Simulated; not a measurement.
**Nudged elastic band, with input and output: SiH$_{5}$F**

SiH$_{5}$F, computed with RKS PBE-D4/def2-SVP.

Figures and captions count atoms from 1; the log counts them from 0 in places.

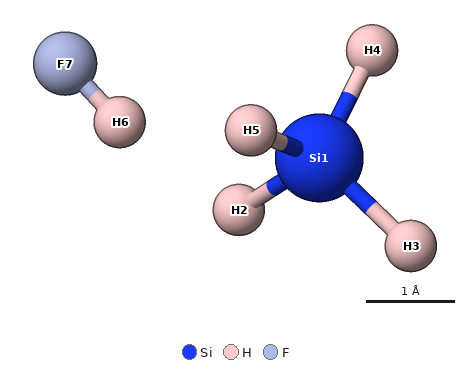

**Figure 1.** The input geometry (ball-and-stick view, seen at a tilt; atoms are numbered from 1 in the order of the input).

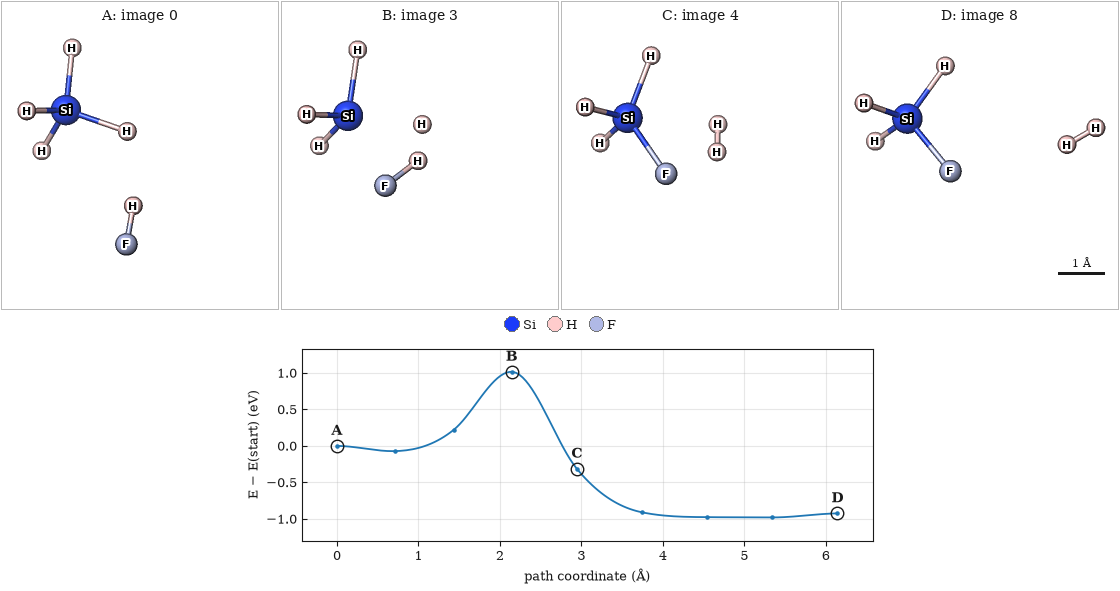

**Figure 2.** Images of the last band (counted from 0; ball-and-stick, seen at a tilt) above the energy along the path; the line is a cubic interpolation that uses the forces. The highest image is number 3, 1.015 eV above the start and 1.939 eV above the end (the climbing image); the end lies 0.924 eV below the start. The path is 6.14 Å long. The band converged in 23 iterations. The end points carry forces over 0.1 eV/Å, so they aren't fully relaxed minima and the barriers are approximate.

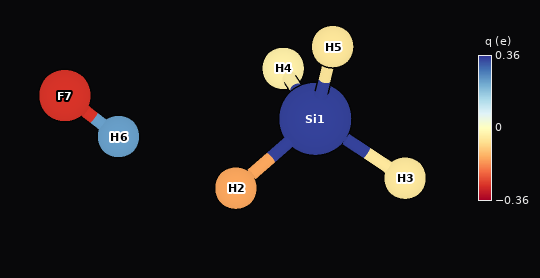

**Figure 3.** Mulliken charges, as the colour of each atom (ball-and-stick view, seen at a tilt; atoms are numbered from 1 in the order of the input). By element: Si +0.34, H −0.15 to +0.23 and F −0.28 e.

These pictures come from the run below.

## The input
```yaml
crystal:
  periodic: [false, false, false]
  atoms:
    - {symbol: Si, position_ang: [-0.607846, 0.479564, -0.480633]}
    - {symbol: H, position_ang: [0.393021, -0.617633, -0.649350]}
    - {symbol: H, position_ang: [-1.241748, 0.709252, -1.800743]}
    - {symbol: H, position_ang: [-1.617401, 0.051913, 0.515759]}
    - {symbol: H, position_ang: [0.097529, 1.698672, -0.021150]}
    - {symbol: H, position_ang: [1.309976, -1.112428, 0.793798]}
    - {symbol: F, position_ang: [1.666370, -1.209240, 1.642219]}
basis:
  gaussian: {orbitals: def2-SVP}
hamiltonian: {xc: pbe, dispersion: d4}
neb:
  images: 7
  climbing: true
  max_iterations: 60
  initial_path: idpp
  final_atoms:
    - {symbol: Si, position_ang: [-0.648831, 0.830522, 0.437503]}
    - {symbol: H, position_ang: [1.611399, -2.187603, -1.453251]}
    - {symbol: H, position_ang: [-0.836923, 0.561652, -1.007204]}
    - {symbol: H, position_ang: [-1.902190, 0.574223, 1.184890]}
    - {symbol: H, position_ang: [-0.185223, 2.220885, 0.654619]}
    - {symbol: H, position_ang: [1.484670, -1.834520, -0.807531]}
    - {symbol: F, position_ang: [0.477000, -0.165058, 0.990876]}
```

Launched with:
```bash
dft run in.yaml --threads 2 --pin off --events-out ev --progress --plain --max-ram 4352MiB
```

## What the program printed
```
Functional definition: PBE
  name "PBE"
  cite "Perdew, Burke & Ernzerhof, Phys. Rev. Lett. 77, 3865 (1996) doi:10.1103/PhysRevLett.77.3865"
  parent pbe
  parameter kappa = 0.804
  parameter beta = 0.06672455060314922
  exchange = pbe_x(kappa = kappa, mu = beta*pi^2/3)
  correlation = pbe_c(beta = beta)
634 factors; their error is unknown
mean field evaluation 1: about -10661.6296 eV, gradient 3.3e1 eV
mean field evaluation 2: about -10659.7285 eV, gradient 5.1e1 eV
mean field evaluation 4: about -10663.5075 eV, gradient 5.7e-1 eV
mean field evaluation 8: about -10663.4652 eV, gradient 9.2e-2 eV
mean field -10663.46517367 eV, -391.8751171762 hartree, gradient 6.5e-5 eV, S^2 0.000000; 0 other end points of the search recorded, 0 dependent functions left out
the calculation of the forces begins
reference -10663.46520104 eV, -391.8751181817 hartree; 14, 14 occupied and 43, 43 virtual orbitals, 634 factors
634 factors; their error is unknown
mean field evaluation 16: about -10659.7435 eV, gradient 5.6e1 eV
mean field -10664.38806332 eV, -391.9090327453 hartree, gradient 1.4e-5 eV, S^2 0.000000; 0 other end points of the search recorded, 0 dependent functions left out
[... from here on the field's lines of each further geometry are left out, up to the last ...]
WARN: NEB end point (image 0): max|allowed force component| = 6.343e-1 eV/Å (the criterion of neb.relax_end_points is 1.000e-2). That is over neb.f_tol: it is no minimum, so the barrier can be far off. Relax it first
WARN: NEB end point (image 8): max|allowed force component| = 1.079e0 eV/Å (the criterion of neb.relax_end_points is 1.000e-2). That is over neb.f_tol: it is no minimum, so the barrier can be far off. Relax it first
NEB iter   1: max|band force component| = 4.872e0 eV/Å  barrier→ = 4.6325 eV  barrier← = 5.5565 eV  Δτ_max = 0.2000 Å  (217 SCF iters)
NEB iter   2: max|band force component| = 4.234e0 eV/Å  barrier→ = 3.3104 eV  barrier← = 4.2345 eV  Δτ_max = 0.2000 Å  (209 SCF iters)
NEB iter   3: max|band force component| = 2.314e0 eV/Å  barrier→ = 2.1995 eV  barrier← = 3.1235 eV  Δτ_max = 0.2000 Å  (199 SCF iters)
NEB iter   4: max|band force component| = 2.740e0 eV/Å  barrier→ = 1.3147 eV  barrier← = 2.2387 eV  Δτ_max = 0.2000 Å  (200 SCF iters)
NEB iter   5: max|band force component| = 9.984e-1 eV/Å  barrier→ = 1.0927 eV  barrier← = 2.0167 eV  Δτ_max = 0.2000 Å  (186 SCF iters)
NEB iter   6: max|band force component| = 1.197e0 eV/Å  barrier→ = 1.1341 eV  barrier← = 2.0581 eV  Δτ_max = 0.1000 Å  (179 SCF iters)
NEB iter   7: max|band force component| = 7.786e-1 eV/Å  barrier→ = 1.0170 eV  barrier← = 1.9410 eV  Δτ_max = 0.0731 Å  (178 SCF iters)
NEB iter   8: max|band force component| = 4.968e-1 eV/Å  barrier→ = 0.9899 eV  barrier← = 1.9139 eV  CI = image 3  Δτ_max = 0.0654 Å  (172 SCF iters)
NEB iter   9: max|band force component| = 1.321e-1 eV/Å  barrier→ = 1.0345 eV  barrier← = 1.9585 eV  CI = image 3  Δτ_max = 0.0142 Å  (178 SCF iters)
NEB iter  10: max|band force component| = 3.137e-2 eV/Å  barrier→ = 1.0341 eV  barrier← = 1.9581 eV  CI = image 3  CI's point: of higher order  Δτ_max = 0.2000 Å  (915 SCF iters)
NEB iter  11: max|band force component| = 6.300e-1 eV/Å  barrier→ = 1.0319 eV  barrier← = 1.9559 eV  CI = image 3  Δτ_max = 0.0897 Å  (177 SCF iters)
NEB iter  12: max|band force component| = 2.510e-1 eV/Å  barrier→ = 1.0276 eV  barrier← = 1.9516 eV  CI = image 3  Δτ_max = 0.1952 Å  (175 SCF iters)
NEB iter  13: max|band force component| = 2.855e-1 eV/Å  barrier→ = 1.0259 eV  barrier← = 1.9499 eV  CI = image 3  Δτ_max = 0.0987 Å  (176 SCF iters)
NEB iter  14: max|band force component| = 2.956e-1 eV/Å  barrier→ = 1.0234 eV  barrier← = 1.9474 eV  CI = image 3  Δτ_max = 0.0498 Å  (177 SCF iters)
NEB iter  15: max|band force component| = 1.943e-1 eV/Å  barrier→ = 1.0224 eV  barrier← = 1.9465 eV  CI = image 3  Δτ_max = 0.0500 Å  (180 SCF iters)
NEB iter  16: max|band force component| = 5.136e-2 eV/Å  barrier→ = 1.0212 eV  barrier← = 1.9452 eV  CI = image 3  Δτ_max = 0.0986 Å  (180 SCF iters)
NEB iter  17: max|band force component| = 9.292e-2 eV/Å  barrier→ = 1.0196 eV  barrier← = 1.9436 eV  CI = image 3  Δτ_max = 0.0494 Å  (179 SCF iters)
NEB iter  18: max|band force component| = 7.783e-2 eV/Å  barrier→ = 1.0180 eV  barrier← = 1.9420 eV  CI = image 3  Δτ_max = 0.0494 Å  (177 SCF iters)
NEB iter  19: max|band force component| = 3.881e-2 eV/Å  barrier→ = 1.0169 eV  barrier← = 1.9410 eV  CI = image 3  Δτ_max = 0.0301 Å  (177 SCF iters)
NEB iter  20: max|band force component| = 7.219e-2 eV/Å  barrier→ = 1.0162 eV  barrier← = 1.9402 eV  CI = image 3  Δτ_max = 0.0811 Å  (27 SCF iters)
NEB iter  21: max|band force component| = 6.933e-2 eV/Å  barrier→ = 1.0167 eV  barrier← = 1.9407 eV  CI = image 3  Δτ_max = 0.0572 Å  (174 SCF iters)
NEB iter  22: max|band force component| = 6.433e-2 eV/Å  barrier→ = 1.0150 eV  barrier← = 1.9390 eV  CI = image 3  Δτ_max = 0.0257 Å  (176 SCF iters)
the calculation of the forces begins
reference -10664.43677325 eV, -391.9108228021 hartree; 14, 14 occupied and 43, 43 virtual orbitals, 634 factors
these checks for a lower state are left out or cut short: stability, starts, cluster_reference, orbital_swaps, neighbouring_geometries, increment
634 factors; their error is unknown
mean field -10664.43980296 eV, -391.9109341417 hartree, gradient 2.9e-6 eV, S^2 0.000000; 0 other end points of the search recorded, 0 dependent functions left out
the calculation of the forces begins
reference -10664.43983415 eV, -391.9109352882 hartree; 14, 14 occupied and 43, 43 virtual orbitals, 634 factors
NEB iter  23: max|band force component| = 3.128e-2 eV/Å  barrier→ = 1.0153 eV  barrier← = 1.9393 eV  CI = image 3  CI's point: of a kind that is not told: the force calls were inconclusive, a negative curvature could not be distinguished from the path's own, the only one lies far off the path, or fixed occupations may fill a level only in part  Δτ_max = 0.0000 Å  (1105 SCF iters)
WARN: NEB end point (image 0): the path dips 0.071291 eV below it before the top, so the barrier from the dip is that much higher. The path crosses a lower well, or the end point is a saddle point, which neb.relax_end_points tests for
WARN: NEB end point (image 8): the path dips 0.055622 eV below it before the top, so the barrier from the dip is that much higher. The path crosses a lower well, or the end point is a saddle point, which neb.relax_end_points tests for
Total energy: -10662.51068368 eV, -391.8400403158 hartree
Atom 0 at    -0.307977     0.360184    -0.040263 Å, force     0.016737     0.001953     0.027719 eV/Å
Atom 1 at     0.238160    -1.104909    -0.758969 Å, force     0.010402    -0.010366    -0.007013 eV/Å
Atom 2 at    -0.774360     0.724543    -1.431903 Å, force     0.004260     0.001241    -0.000014 eV/Å
Atom 3 at    -1.459249    -0.187659     0.741300 Å, force    -0.004784    -0.001214     0.000914 eV/Å
Atom 4 at     0.181431     1.672849     0.509354 Å, force    -0.000360     0.003445     0.001487 eV/Å
Atom 5 at     0.891297    -1.056124     0.036168 Å, force    -0.009127    -0.029800    -0.014080 eV/Å
Atom 6 at     1.230599    -0.408785     0.944214 Å, force    -0.017128     0.034742    -0.009012 eV/Å
Dipole moment:    -0.064122    -0.074148    -0.127496 e Å
```

## The last band as extended XYZ (Å, eV, eV/Å)
```
7
Properties=species:S:1:pos:R:3:forces:R:3 image=0 energy=-10663.52596
Si   -0.6078    0.4796   -0.4806    0.0784  -0.0658   0.0492
H     0.3930   -0.6176   -0.6493    0.2047  -0.2194  -0.0189
H    -1.2417    0.7093   -1.8007   -0.1515   0.0619  -0.2941
H    -1.6174    0.0519    0.5158   -0.2161  -0.0851   0.2260
H     0.0975    1.6987   -0.0211    0.1488   0.2649   0.1119
H     1.3100   -1.1124    0.7938   -0.2284   0.0326  -0.6343
F     1.6664   -1.2092    1.6422    0.1641   0.0108   0.5602
7
Properties=species:S:1:pos:R:3:forces:R:3 image=1 energy=-10663.59725
Si   -0.5367    0.4044   -0.4142   -0.0046   0.0075  -0.0113
H     0.3570   -0.7315   -0.8627    0.0054   0.0116  -0.0001
H    -1.2850    0.8704   -1.6305   -0.0184   0.0027  -0.0006
H    -1.4978   -0.1050    0.6161    0.0030   0.0020  -0.0015
H     0.3003    1.5217    0.1280   -0.0004   0.0010  -0.0121
H     1.3040   -1.1132    0.6325    0.0144  -0.0052   0.0170
F     1.3582   -0.8467    1.5309    0.0007  -0.0196   0.0085
7
Properties=species:S:1:pos:R:3:forces:R:3 image=2 energy=-10663.30768
Si   -0.4675    0.3616   -0.2534   -0.2204   0.0111  -0.2626
H     0.2434   -0.9130   -0.7463   -0.0123   0.2856  -0.0516
H    -0.9999    0.8160   -1.5704   -0.3605   0.1715  -0.1262
H    -1.5355   -0.1238    0.6770   -0.0796   0.0429  -0.0421
H     0.2666    1.5224    0.3569    0.1158  -0.2223  -0.1463
H     1.0998   -1.0322    0.3584    0.2919   0.0361   0.3492
F     1.3930   -0.6309    1.1777    0.2651  -0.3248   0.2796
7
Properties=species:S:1:pos:R:3:forces:R:3 image=3 energy=-10662.51066
Si   -0.3080    0.3602   -0.0403    0.0167   0.0020   0.0277
H     0.2382   -1.1049   -0.7590    0.0104  -0.0104  -0.0070
H    -0.7744    0.7245   -1.4319    0.0043   0.0012   0.0000
H    -1.4592   -0.1877    0.7413   -0.0048  -0.0012   0.0009
H     0.1814    1.6728    0.5094   -0.0004   0.0034   0.0015
H     0.8913   -1.0561    0.0362   -0.0091  -0.0298  -0.0141
F     1.2306   -0.4088    0.9442   -0.0171   0.0347  -0.0090
7
Properties=species:S:1:pos:R:3:forces:R:3 image=4 energy=-10663.83972
Si   -0.2400    0.5022    0.2002    0.1280   0.2615   0.3945
H     0.2793   -1.3359   -0.9412    0.0599  -0.5022  -0.2121
H    -0.5250    0.6892   -1.2817    0.4551  -0.2079   0.1989
H    -1.4311   -0.2155    0.7632    0.0546   0.0467   0.0675
H    -0.0075    1.8727    0.7140   -0.3153   0.4131   0.1891
H     0.7819   -1.3381   -0.3415   -0.2113  -0.5125  -0.5776
F     1.1424   -0.1744    0.8869   -0.1710   0.5012  -0.0604
7
Properties=species:S:1:pos:R:3:forces:R:3 image=5 energy=-10664.43562
Si   -0.2558    0.6699    0.3515    0.0038   0.0433   0.0378
H     0.2934   -1.6955   -1.2113   -0.0008  -0.1416  -0.0683
H    -0.3016    0.8210   -1.1416    0.0741   0.0150   0.0365
H    -1.4075   -0.1760    0.8100    0.0061   0.0317   0.0253
H    -0.2743    2.0234    0.9876   -0.0851   0.0769   0.0567
H     0.7982   -1.6057   -0.6394    0.0062  -0.0958  -0.0683
F     1.1474   -0.0369    0.8432   -0.0043   0.0705  -0.0197
7
Properties=species:S:1:pos:R:3:forces:R:3 image=6 energy=-10664.50195
Si   -0.3406    0.7852    0.4798   -0.0031  -0.0025  -0.0038
H     0.5951   -2.1083   -1.5129    0.0047  -0.0083  -0.0030
H    -0.4404    1.0845   -0.9871   -0.0029   0.0052   0.0015
H    -1.4860   -0.0759    0.9250   -0.0008   0.0025   0.0001
H    -0.3107    2.0604    1.2694    0.0013   0.0048   0.0063
H     0.9187   -1.7236   -0.9312    0.0001  -0.0035  -0.0007
F     1.0638   -0.0222    0.7570    0.0006   0.0018  -0.0004
7
Properties=species:S:1:pos:R:3:forces:R:3 image=7 energy=-10664.50559
Si   -0.4299    0.7736    0.5981   -0.0074   0.0034  -0.0010
H     0.9382   -2.0723   -1.8276    0.0022  -0.0010  -0.0013
H    -0.7549    0.9792   -0.8525   -0.0016   0.0012   0.0021
H    -1.5793    0.1228    1.3100    0.0003   0.0016   0.0000
H    -0.0880    2.0816    1.2484    0.0014   0.0003   0.0005
H     1.0340   -1.6706   -1.1789    0.0006  -0.0017   0.0003
F     0.8797   -0.2142    0.7025    0.0045  -0.0038  -0.0005
7
Properties=species:S:1:pos:R:3:forces:R:3 image=8 energy=-10664.44997
Si   -0.4389    0.7187    0.7700   -0.6737   0.7024   0.0011
H     0.9929   -1.8112   -2.2864   -0.0601  -0.1946  -0.7552
H    -0.9802    0.8396   -0.6038   -0.1639   0.0653  -0.3256
H    -1.5080    0.3363    1.7218   -0.2854  -0.0442   0.2226
H     0.2079    1.9837    1.1904    0.1080   0.3334   0.1010
H     1.0557   -1.6308   -1.5645    0.0509   0.2165   0.7915
F     0.6706   -0.4362    0.7724    1.0242  -1.0788  -0.0354
```

## Results in brief

| quantity | value |
| --- | --- |
| outcome | converged |
| barrier, forward | 1.015 eV |
| barrier, backward | 1.939 eV |
| dipole moment (one image of the band) | 0.77 D |
| hardware | 2 threads of Arm Neoverse V1, 23 GiB of memory available, shared host |
| wall time | 2 min (CPU time 3.7 min) |
| peak memory | 0.31 GiB |
